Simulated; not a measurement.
# TlBr: thermal expansion from first principles

TlBr in the cubic space group Fm3̄m, a = 6.422 Å. Computed with LDA phonons from the program in the quasi-harmonic approximation.

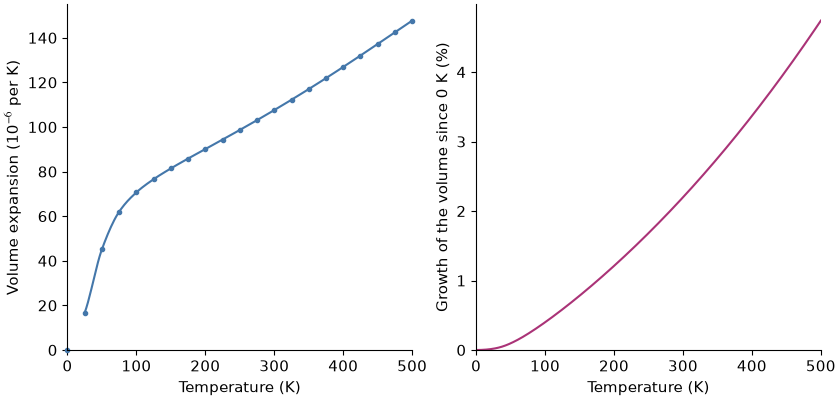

At 300 K the volume grows by 107.6 × 10⁻⁶ per kelvin, which is 35.9 × 10⁻⁶ for a length. From 0 to 500 K the volume grows by 4.74 % in all. The quasi-harmonic approximation behind this lets the phonons depend on the volume and on nothing else, which fails near melting.

This is not the usual form of TlBr, which has the space group Pm3̄m.

Cost of the run (DFPT phonons, LDA, TlBr, 2 atoms, k-mesh 8×8×8, cutoff 420 eV, q-mesh 4×4×4): 3.3 min of wall time on 2 threads of Arm Neoverse V1, shared host.
